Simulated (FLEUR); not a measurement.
## Energy of Ti2Rh along an even scaling of the cell

System: Ti2Rh (I4/mmm, 3 atoms in the cell).
Method: Kohn-Sham DFT of a periodic cell, r2SCAN, all-electron, no spin polarisation (FLEUR MaX-R8.1 (later development tree)).

The 5 runs differ only in the geometry, by an even scaling of the cell at fixed fractional positions. The structure derives from a Materials Project entry.

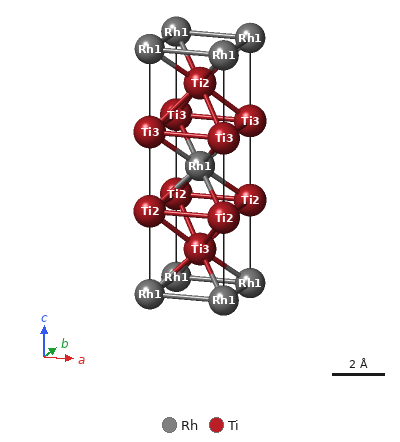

Figure 1. The structure of run 3 (ball-and-stick view of the cell 2 times as large as that of the calculation, set on its symmetry axes, seen slightly off an axis; atoms are numbered from 1 in the order of the input).

### Input of run 3
```
<?xml version="1.0" encoding="UTF-8" standalone="no"?>
<fleurInput fleurInputVersion="0.39">
   <comment>
      Ti2Rh                                                                                               
   </comment>
   <calculationSetup>
      <cutoffs Kmax="4.69" Gmax="14.5" GmaxXC="14.5" numbands="0"/>
      <scfLoop itmax="80" minDistance="0.0001" maxIterBroyd="30" imix="Anderson" alpha="0.05" precondParam="0.0" spinf="2.0" sdNocoIR="T"/>
      <coreElectrons ctail="F" frcor="F" kcrel="0" coretail_lmax="0"/>
      <xcFunctional name="LibXC" relativisticCorrections="F">
         <LibXCName exchange="mgga_x_r2scan" correlation="mgga_c_r2scan"/>
         <AuxGGA exchange="117" correlation="130"/>
      </xcFunctional>
      <magnetism jspins="1"/>
      <soc l_soc="F" theta="0.0" phi="0.0" spav="F"/>
      <expertModes spex="0" secvar="F"/>
      <geometryOptimization l_f="F" forcealpha="1.0" forcemix="BFGS" epsdisp="0.00001" epsforce="0.00001"/>
      <ldaU l_linMix="F" mixParam="0.05" spinf="1.0"/>
   </calculationSetup>
   <cell>
      <bzIntegration valenceElectrons="41.0" mode="hist" fermiSmearingEnergy="0.00183747">
         <kPointListSelection listName="default-1"/>
         <!-- k-points included here -->
         <xi:include xmlns:xi="http://www.w3.org/2001/XInclude" href="kpts.xml"> </xi:include>
      </bzIntegration>
      <!-- symmetry operations included here -->
      <xi:include xmlns:xi="http://www.w3.org/2001/XInclude" href="sym.xml"> </xi:include>
      <bulkLattice scale="1.0000000000">
         <bravaisMatrix>
            <row-1>   -2.8837127875843285     2.8837127875843285     9.2747151593281991</row-1>
            <row-2>    2.8837127875843285    -2.8837127875843285     9.2747151593281991</row-2>
            <row-3>    2.8837127875843285     2.8837127875843285    -9.2747151593281991</row-3>
         </bravaisMatrix>
      </bulkLattice>
   </cell>
   <atomSpecies>
      <species name="Rhodium (Rh)" element="Rh" atomicNumber="45">
         <mtSphere radius="2.46" gridPoints="837" logIncrement="0.015"/>
         <atomicCutoffs lmax="10" lnonsphr="10"/>
         <electronConfig flipSpins="F">
            <coreConfig>(1s1/2) (2s1/2) (2p1/2) (2p3/2) (3s1/2) (3p1/2) (3p3/2) (3d3/2) (3d5/2)</coreConfig>
            <valenceConfig>(4s1/2) (4p1/2) (4p3/2) (5s1/2) (4d3/2) (4d5/2)</valenceConfig>
            <stateOccupation state="(5s1/2)" spinUp="0.500000" spinDown="0.500000"/>
            <stateOccupation state="(4d3/2)" spinUp="1.600000" spinDown="1.600000"/>
            <stateOccupation state="(4d5/2)" spinUp="2.400000" spinDown="2.400000"/>
         </electronConfig>
         <energyParameters s="5" p="5" d="4" f="4"/>
         <lo type="SCLO" l="0" n="4" eDeriv="0"/>
         <lo type="SCLO" l="1" n="4" eDeriv="0"/>
         <lo type="SCLO" l="1" n="4" eDeriv="1"/>
         <lo type="SCLO" l="2" n="4" eDeriv="2"/>
         <lo type="SCLO" l="3" n="4" eDeriv="2"/>
      </species>
      <species name="Titanium (Ti)" element="Ti" atomicNumber="22">
         <mtSphere radius="2.09" gridPoints="711" logIncrement="0.017"/>
         <atomicCutoffs lmax="9" lnonsphr="9"/>
         <electronConfig flipSpins="F">
            <coreConfig>(1s1/2) (2s1/2) (2p1/2) (2p3/2)</coreConfig>
            <valenceConfig>(3s1/2) (3p1/2) (3p3/2) (4s1/2) (3d3/2) (3d5/2)</valenceConfig>
            <stateOccupation state="(3d3/2)" spinUp="0.400000" spinDown="0.400000"/>
            <stateOccupation state="(3d5/2)" spinUp="0.600000" spinDown="0.600000"/>
         </electronConfig>
         <energyParameters s="4" p="4" d="3" f="4"/>
         <lo type="SCLO" l="0" n="3" eDeriv="0"/>
         <lo type="SCLO" l="1" n="3" eDeriv="0"/>
         <lo type="SCLO" l="1" n="3" eDeriv="1"/>
         <lo type="SCLO" l="2" n="3" eDeriv="2"/>
         <lo type="SCLO" l="3" n="4" eDeriv="2"/>
      </species>
   </atomSpecies>
   <atomGroups>
      <atomGroup species="Rhodium (Rh)">
         <relPos label="                   1">.0000000000 .0000000000 .0000000000</relPos>
         <force calculate="T" relaxXYZ="TTT"/>
      </atomGroup>
      <atomGroup species="Titanium (Ti)">
         <relPos label="                   2">.3384210600 .3384210600 .0000000000</relPos>
         <relPos label="                   3">-.3384210600 -.3384210600 .0000000000</relPos>
         <force calculate="T" relaxXYZ="TTT"/>
      </atomGroup>
   </atomGroups>
   <output dos="F" band="F" slice="F">
      <checks vchk="F" cdinf="F"/>
      <bandDOS minEnergy="-.5*Htr" maxEnergy="0.5*Htr" sigma="0.015" storeEVData="T"/>
      <vacuumDOS vacdos="F" integ="F" star="F" nstars="0" locx1="0.0" locy1="0.0" locx2="0.0" locy2="0.0" nstm="0" tworkf="0.0"/>
      <unfoldingBand unfoldBand="F" supercellX="1" supercellY="1" supercellZ="1"/>
      <plotting iplot="0" polar="F">
         <plot TwoD="T" vec1="  1.0  0.0  0.0" vec2="  0.0  1.0  0.0" vec3="  0.0  0.0  1.0" zero="  0.0  0.0  0.0" file="plot"/>
      </plotting>
      <chargeDensitySlicing numkpt="0" minEigenval="0.0" maxEigenval="0.0" nnne="0" pallst="F"/>
      <specialOutput eonly="F"/>
      <moessbauerParams electricFieldGradient="T" isomerShift="T" coreHyperfine="T" valenceHyperfine="T"/>
      <magneticCircularDichroism mcd="F" energyLo="-10.0" energyUp="0.0"/>
   </output>
  <!-- We include the file relax.xml here to enable relaxations (see documentation) -->
  <xi:include xmlns:xi="http://www.w3.org/2001/XInclude" href="relax.xml"> <xi:fallback/> </xi:include>
</fleurInput>
```

Command:
```bash
inpgen -f crystal.txt -profile fastHighL; fleur_MPI
```

Lattice vectors (Å) and fractional positions of run 3:
```
  -1.525995    1.525995    4.907968
   1.525995   -1.525995    4.907968
   1.525995    1.525995   -4.907968
Rh  0.000000  0.000000  0.000000
Ti  0.338421  0.338421  0.000000
Ti  0.661579  0.661579  0.000000
```

Run 4 has the same physical settings and fractional positions; its lattice vectors (Å) are:
```
  -1.546076    1.546076    4.972554
   1.546076   -1.546076    4.972554
   1.546076    1.546076   -4.972554
```

### Results, with one run withheld

| run | volume per atom (Å³) | free energy per atom, from the lowest run given (meV) |
| --- | --- | --- |
| 1 | 14.324 | 31.02 |
| 2 | 14.629 | 12.76 |
| 3 | 15.239 | 0.00 |
| 4 | 15.848 | ? |
| 5 | 16.153 | 29.39 |

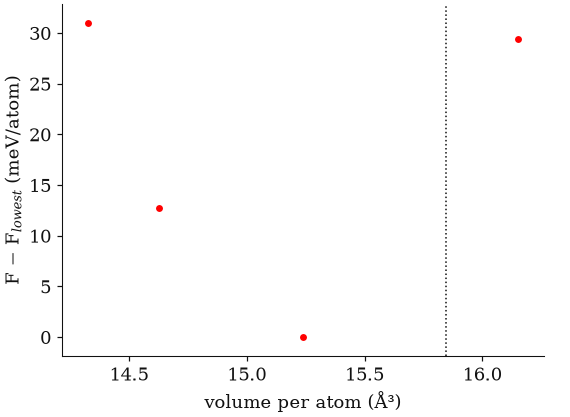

Figure 2. Free energy per atom of the runs given; the dotted line marks run 4.

Fit the runs given and predict run 4.

A quadratic polynomial in V^(−2/3) (the Birch–Murnaghan form), fitted to the 4 runs given, misses them by at most 0.01 meV per atom. With x = V^(−2/3) − 0.16398 Å⁻², it reads F = 0.7294 + 1486.8 x + 7.1007e+05 x² (meV per atom). At run 4 it gives 13.93 meV per atom, and the run itself gives 14.00. The fit has its minimum at 15.205 Å³ per atom, where V d²F/dV² gives 177 GPa. Cell shape and fractional positions are held, so this is the stiffness under even scaling; the relaxed bulk modulus wasn't computed.

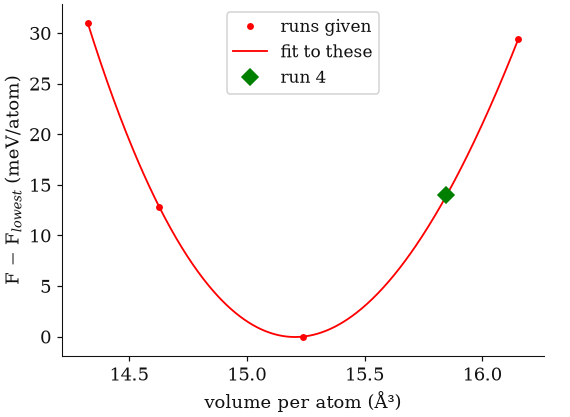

Figure 3. The fit and the withheld run.

### End of the output (run 4)
```
[...]
The functional 'Perdew, Burke & Ernzerhof' is a correlation functional, it belongs to the 'GGA' family and is defined in the reference(s):
[1] J. P. Perdew, K. Burke, and M. Ernzerhof.,  Phys. Rev. Lett. 77, 3865 (1996)
[2] J. P. Perdew, K. Burke, and M. Ernzerhof.,  Phys. Rev. Lett. 78, 1396 (1997)
 Using same functional for VXC and EXC

 Iteration:    15   Distance:       0.00327465 me/bohr^3
The functional 'Hammer, Hansen, and Norskov' is an exchange functional, it belongs to the 'GGA' family and is defined in the reference(s):
[1] B. Hammer, L. B. Hansen, and J. K. Nørskov.,  Phys. Rev. B 59, 7413 (1999)
The functional 'Perdew, Burke & Ernzerhof' is a correlation functional, it belongs to the 'GGA' family and is defined in the reference(s):
[1] J. P. Perdew, K. Burke, and M. Ernzerhof.,  Phys. Rev. Lett. 77, 3865 (1996)
[2] J. P. Perdew, K. Burke, and M. Ernzerhof.,  Phys. Rev. Lett. 78, 1396 (1997)
 Using same functional for VXC and EXC

 Iteration:    16   Distance:       0.00058036 me/bohr^3
The functional 'Hammer, Hansen, and Norskov' is an exchange functional, it belongs to the 'GGA' family and is defined in the reference(s):
[1] B. Hammer, L. B. Hansen, and J. K. Nørskov.,  Phys. Rev. B 59, 7413 (1999)
The functional 'Perdew, Burke & Ernzerhof' is a correlation functional, it belongs to the 'GGA' family and is defined in the reference(s):
[1] J. P. Perdew, K. Burke, and M. Ernzerhof.,  Phys. Rev. Lett. 77, 3865 (1996)
[2] J. P. Perdew, K. Burke, and M. Ernzerhof.,  Phys. Rev. Lett. 78, 1396 (1997)
 Using same functional for VXC and EXC

 Iteration:    17   Distance:       0.00036439 me/bohr^3
The functional 'Hammer, Hansen, and Norskov' is an exchange functional, it belongs to the 'GGA' family and is defined in the reference(s):
[1] B. Hammer, L. B. Hansen, and J. K. Nørskov.,  Phys. Rev. B 59, 7413 (1999)
The functional 'Perdew, Burke & Ernzerhof' is a correlation functional, it belongs to the 'GGA' family and is defined in the reference(s):
[1] J. P. Perdew, K. Burke, and M. Ernzerhof.,  Phys. Rev. Lett. 77, 3865 (1996)
[2] J. P. Perdew, K. Burke, and M. Ernzerhof.,  Phys. Rev. Lett. 78, 1396 (1997)
 Using same functional for VXC and EXC

 Iteration:    18   Distance:       0.00005684 me/bohr^3

 ********************************************************************
 Run finished successfully
 Stop message:
   all done
 ********************************************************************
```

Timing: 5 timed runs behind this (r2SCAN equation of state; inputs of 3 atoms) took 8.6 to 12 min of wall time each (median 9.5 min), on one thread of AMD EPYC 7R43 (Zen 3). The hosts were shared, so the times are rough.
